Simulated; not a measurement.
# CH₉GeN₃O: a spread of methods and bases, part 2 of 2

Gaussian basis; the settings change from run to run.

**7. PBE0/aug-cc-pVTZ**

This run has atoms shaken by 0.03 Å, density fitting with cc-pVTZ-jkfit, D3(BJ) dispersion, the search for lower states set to off.

Input file in.yaml:

```yaml
crystal:
  periodic: [false, false, false]
  atoms:
    - {symbol: C, position_ang: [-0.332727, -1.669941, 1.394458]}
    - {symbol: O, position_ang: [0.544995, -0.599452, 1.098481]}
    - {symbol: Ge, position_ang: [0.186847, 0.389809, -0.337780]}
    - {symbol: N, position_ang: [0.084389, -0.634867, -1.757661]}
    - {symbol: N, position_ang: [1.592520, 1.530342, -0.227700]}
    - {symbol: N, position_ang: [-1.369884, 1.375817, -0.295604]}
    - {symbol: H, position_ang: [0.127527, -2.269087, 2.140573]}
    - {symbol: H, position_ang: [-0.441057, -2.392710, 0.503414]}
    - {symbol: H, position_ang: [-1.296289, -1.366705, 1.758912]}
    - {symbol: H, position_ang: [0.896662, -1.212534, -1.990361]}
    - {symbol: H, position_ang: [-0.269337, -0.151145, -2.542520]}
    - {symbol: H, position_ang: [1.514310, 2.450547, -0.501808]}
    - {symbol: H, position_ang: [2.156986, 1.533604, 0.669385]}
    - {symbol: H, position_ang: [-1.476654, 1.990598, 0.546730]}
    - {symbol: H, position_ang: [-2.154167, 0.828922, -0.428140]}
basis:
  gaussian: {orbitals: aug-cc-pVTZ, fitting: {mean_field: cc-pVTZ-jkfit}}
hamiltonian: {xc: {name: PBE0}, dispersion: d3bj}
scf: {lower_state_search: off}
```

Launch:

```
$ dft run in.yaml --threads 4 --pin off --events-out ev --progress --plain --max-ram 11315MiB
```

Output, cut to the lines that bear on the results:

```text
Functional definition: PBE0
  name "PBE0"
  cite "Adamo & Barone, J. Chem. Phys. 110, 6158 (1999) doi:10.1063/1.478522"
  cite "Perdew, Burke & Ernzerhof, Phys. Rev. Lett. 77, 3865 (1996) doi:10.1103/PhysRevLett.77.3865"
  parent pbe
[...]
872 factors; integrals over basis functions are off by at most 6.8e-1 eV
[...]
mean field -64209.00341359 eV, -2359.6373530236 hartree, gradient 1.8e-6 eV, S^2 0.000000; 0 other end points of the search recorded, 0 dependent functions left out
reference -64209.00346425 eV, -2359.6373548853 hartree; 38, 38 occupied and 458, 458 virtual orbitals, 872 factors
Total energy: -64209.28434846 eV, -2359.6476771896 hartree
Checks for a lower state left out: stability, starts, cluster_reference, orbital_swaps, neighbouring_geometries, increment
```

Wall time 7 s (4 threads of Arm Neoverse V2, shared host); peak memory 1.5 GiB.

**8. PBE0-DH/ANO-RCC-VTZP**

Input file in.yaml:

```yaml
crystal:
  periodic: [false, false, false]
  atoms:
    - {symbol: C, position_ang: [-0.302329, -1.683780, 1.389224]}
    - {symbol: O, position_ang: [0.570654, -0.620212, 1.096891]}
    - {symbol: Ge, position_ang: [0.236932, 0.433437, -0.295726]}
    - {symbol: N, position_ang: [0.064102, -0.655256, -1.749764]}
    - {symbol: N, position_ang: [1.672536, 1.548325, -0.224734]}
    - {symbol: N, position_ang: [-1.328401, 1.371253, -0.289830]}
    - {symbol: H, position_ang: [0.148844, -2.286455, 2.181514]}
    - {symbol: H, position_ang: [-0.476474, -2.327806, 0.519360]}
    - {symbol: H, position_ang: [-1.276091, -1.325592, 1.749133]}
    - {symbol: H, position_ang: [0.904333, -1.165183, -1.984334]}
    - {symbol: H, position_ang: [-0.268563, -0.177979, -2.575981]}
    - {symbol: H, position_ang: [1.502480, 2.501265, -0.508451]}
    - {symbol: H, position_ang: [2.155381, 1.526577, 0.661692]}
    - {symbol: H, position_ang: [-1.463821, 1.991876, 0.494441]}
    - {symbol: H, position_ang: [-2.161384, 0.818727, -0.434035]}
basis:
  gaussian: {orbitals: ANO-RCC-VTZP}
hamiltonian: {xc: {name: PBE0-DH}}
output: {forces: true}
```

Same command.

Output, cut to the lines that bear on the results:

```text
Functional definition: PBE0-DH
  name "PBE0-DH"
  cite "Brémond & Adamo, J. Chem. Phys. 135, 024106 (2011) doi:10.1063/1.3604569"
  cite "Perdew, Burke & Ernzerhof, Phys. Rev. Lett. 77, 3865 (1996) doi:10.1103/PhysRevLett.77.3865"
[...]
1882 factors; integrals over basis functions are off by at most 1.1e-3 eV
[...]
mean field -64797.79372536 eV, -2381.2749978849 hartree, gradient 2.6e-6 eV, S^2 0.000000; 0 other end points of the search recorded, 0 dependent functions left out
14 core orbitals not correlated: weight in the atoms' cores, before any rotation towards them, 1.000 or more for the frozen orbitals, at most 0.000 for the correlated occupied ones
reference -64797.79376725 eV, -2381.2749994244 hartree; 24, 24 occupied and 281, 281 virtual orbitals, 1882 factors
second order -51.75251148 eV of doubles, -0.00000000 eV of singles
[...]
Atom 5 at    -1.328401     1.371253    -0.289830 Å, force     0.102020    -0.130723     0.078345 eV/Å
Atom 6 at     0.148844    -2.286455     2.181514 Å, force    -0.060240     0.112476    -0.133469 eV/Å
Atom 7 at    -0.476474    -2.327806     0.519360 Å, force     0.043829     0.110163     0.130477 eV/Å
Atom 8 at    -1.276091    -1.325592     1.749133 Å, force     0.166999    -0.039711    -0.056244 eV/Å
Atom 9 at     0.904333    -1.165183    -1.984334 Å, force    -0.148308     0.115022     0.046463 eV/Å
Atom 10 at    -0.268563    -0.177979    -2.575981 Å, force     0.074632    -0.071767     0.161769 eV/Å
Atom 11 at     1.502480     2.501265    -0.508451 Å, force     0.011769    -0.179573     0.070322 eV/Å
Atom 12 at     2.155381     1.526577     0.661692 Å, force    -0.114688     0.004748    -0.154696 eV/Å
Atom 13 at    -1.463821     1.991876     0.494441 Å, force     0.033799    -0.132734    -0.132020 eV/Å
Atom 14 at    -2.161384     0.818727    -0.434035 Å, force     0.165811     0.090666     0.040310 eV/Å
Dipole moment:    -0.214972     0.154464    -0.009647 e Å
```

It took 58 s on 4 threads of Arm Neoverse V2, shared host; peak memory 1.9 GiB.

Largest force 0.273 eV/Å, dipole 1.27 D.

**9. PBEsol/def2-mTZVP**

Set apart from the defaults: D4 dispersion.

Changes to in.yaml since step 8:

```diff
@@ -19,4 +19,3 @@
 basis:
-  gaussian: {orbitals: ANO-RCC-VTZP}
-hamiltonian: {xc: {name: PBE0-DH}}
-output: {forces: true}
+  gaussian: {orbitals: def2-mTZVP}
+hamiltonian: {xc: {name: PBEsol}, dispersion: d4}
```

The command is unchanged.

Output:

```text
Functional definition: PBEsol
  name "PBEsol"
  cite "Perdew et al., Phys. Rev. Lett. 100, 136406 (2008) doi:10.1103/PhysRevLett.100.136406"
  cite "Perdew, Burke & Ernzerhof, Phys. Rev. Lett. 77, 3865 (1996) doi:10.1103/PhysRevLett.77.3865"
  parent pbesol
  exchange = pbesol_x
  correlation = pbesol_c
1489 factors; their error is unknown
mean field evaluation 1: about -64105.7832 eV, gradient 1.3e2 eV
mean field evaluation 2: about -64037.7834 eV, gradient 2.1e2 eV
mean field evaluation 4: about -64135.1019 eV, gradient 2.1e1 eV
mean field evaluation 8: about -64135.8914 eV, gradient 2.6e-1 eV
mean field evaluation 16: about -64135.8290 eV, gradient 1.8e-3 eV
mean field -64135.82900936 eV, -2356.9482432677 hartree, gradient 1.7e-5 eV, S^2 0.000000; 0 other end points of the search recorded, 0 dependent functions left out
reference -64135.82905608 eV, -2356.9482449847 hartree; 38, 38 occupied and 125, 125 virtual orbitals, 1489 factors
Total energy: -64135.94644201 eV, -2356.9525588380 hartree
```

Run time: 1.6 s. Hardware: 4 threads of Arm Neoverse V2, shared host.

**10. BHLYP/def2-TZVPD**

Options: multiplicity 3, restricted open-shell orbitals, finite nuclei, D3(BJ) dispersion.

Changes to in.yaml since step 9:

```diff
@@ -19,3 +19,5 @@
 basis:
-  gaussian: {orbitals: def2-mTZVP}
-hamiltonian: {xc: {name: PBEsol}, dispersion: d4}
+  gaussian: {orbitals: def2-TZVPD, nuclear_model: gaussian}
+magnetization: {spin_polarized: false, initial_magnetization: 2}
+hamiltonian: {xc: {name: BHLYP}, dispersion: d3bj}
+output: {forces: true}
```

Launched as before.

Output, cut to the lines that bear on the results:

```text
Functional definition: BHLYP
  name "BHLYP"
  cite "Becke, J. Chem. Phys. 98, 1372 (1993) doi:10.1063/1.464304"
  cite "Becke, Phys. Rev. A 38, 3098 (1988) doi:10.1103/PhysRevA.38.3098"
  cite "Lee, Yang & Parr, Phys. Rev. B 37, 785 (1988) doi:10.1103/PhysRevB.37.785"
[...]
1934 factors; their error is unknown
[...]
mean field -64213.13732585 eV, -2359.7892714974 hartree, gradient 2.1e-5 eV, S^2 2.000000; 2 other end points of the search recorded, 0 dependent functions left out
[...]
reference -64213.13755344 eV, -2359.7892798610 hartree; 39, 37 occupied and 284, 286 virtual orbitals, 1934 factors
Total energy: -64213.57677460 eV, -2359.8054209410 hartree
Atom 0 at    -0.302329    -1.683780     1.389224 Å, force    -0.346035    -0.393189     0.170894 eV/Å
Atom 1 at     0.570654    -0.620212     1.096891 Å, force     0.149101     0.481451    -0.487360 eV/Å
[...]
Atom 5 at    -1.328401     1.371253    -0.289830 Å, force     0.353595     0.194681     0.394202 eV/Å
Atom 6 at     0.148844    -2.286455     2.181514 Å, force    -0.107615     0.241941    -0.262083 eV/Å
Atom 7 at    -0.476474    -2.327806     0.519360 Å, force     0.093383     0.246253     0.261796 eV/Å
Atom 8 at    -1.276091    -1.325592     1.749133 Å, force     0.346347    -0.064527    -0.124408 eV/Å
Atom 9 at     0.904333    -1.165183    -1.984334 Å, force    -0.292362     0.051716     0.034533 eV/Å
Atom 10 at    -0.268563    -0.177979    -2.575981 Å, force     0.074689    -0.113386     0.207628 eV/Å
Atom 11 at     1.502480     2.501265    -0.508451 Å, force     0.406632     1.435034    -0.978728 eV/Å
Atom 12 at     2.155381     1.526577     0.661692 Å, force     1.505819    -0.081865     0.891314 eV/Å
Atom 13 at    -1.463821     1.991876     0.494441 Å, force     0.040991    -0.070778    -0.228701 eV/Å
Atom 14 at    -2.161384     0.818727    -0.434035 Å, force     0.208279    -0.062843    -0.035015 eV/Å
Dipole moment:    -0.241771    -0.382398    -0.172330 e Å
```

Wall time 39 s (4 threads of Arm Neoverse V2, shared host); peak memory 1.8 GiB.

Largest force 4.190 eV/Å, dipole 2.33 D.

**11. The runs in one table**

```tsv
level	charge	multiplicity	geometry	functions	energy (eV)	time
PBE0-DH/aug-cc-pVDZ	0	1	relaxed	232	-64201.764	46 s
B3LYP/6-31G	0	1	relaxed	92	-64209.895	2 s
BHLYP/aug-cc-pVTZ	0	3	relaxed	496	-64214.972	64 s
SPW92/ANO-RCC-VTZP	1	2	relaxed	319	-64662.139	35 s
B97M-V/def2-mTZVP	0	1	relaxed	163	-64211.062	8 s
PBE0/aug-cc-pVTZ	0	1	shaken	496	-64209.284	7 s
PBE0-DH/ANO-RCC-VTZP	0	1	relaxed	319	-64804.263	58 s
PBEsol/def2-mTZVP	0	1	relaxed	163	-64135.946	1.6 s
BHLYP/def2-TZVPD	0	3	relaxed	323	-64213.577	39 s
```

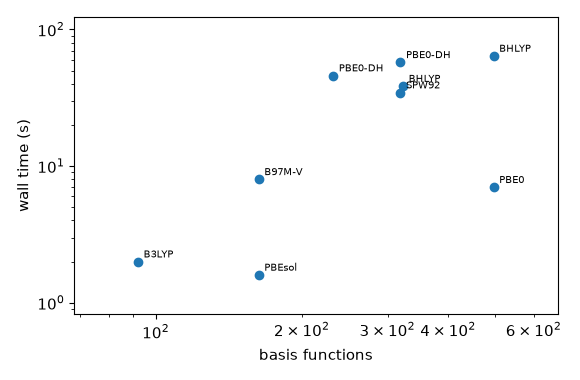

Wall time against the number of basis functions (shared host).

**12. Outcome**

What follows sums up all 2 parts.

| quantity | value |
| --- | --- |
| runs | 9 |
| quickest | PBEsol/def2-mTZVP, 1.6 s |
| slowest | BHLYP/aug-cc-pVTZ, 64 s |
| spread of total energies, same state and geometry | 668.3 eV |
| dipole, same state and geometry | 1.24 to 1.69 D |

**Reading.** Run time spans a factor of 40, from PBEsol/def2-mTZVP to BHLYP/aug-cc-pVTZ. The jobs differ in tasks and options as well as level. The totals spread over 668 eV; they can't be compared across methods or bases. Some of these runs are scalar-relativistic and others not, which shifts the totals of all-electron atoms past neon by several eV an atom and more; core potentials, where a basis has them, take the core out of the total altogether. At the PBE0-D4/def2-TZVP geometry and in the same state, the sound runs without point charges leave forces up to 1.39 eV/Å (B3LYP/6-31G). At that geometry and state the dipole changes by 36 % between the lowest and highest value.
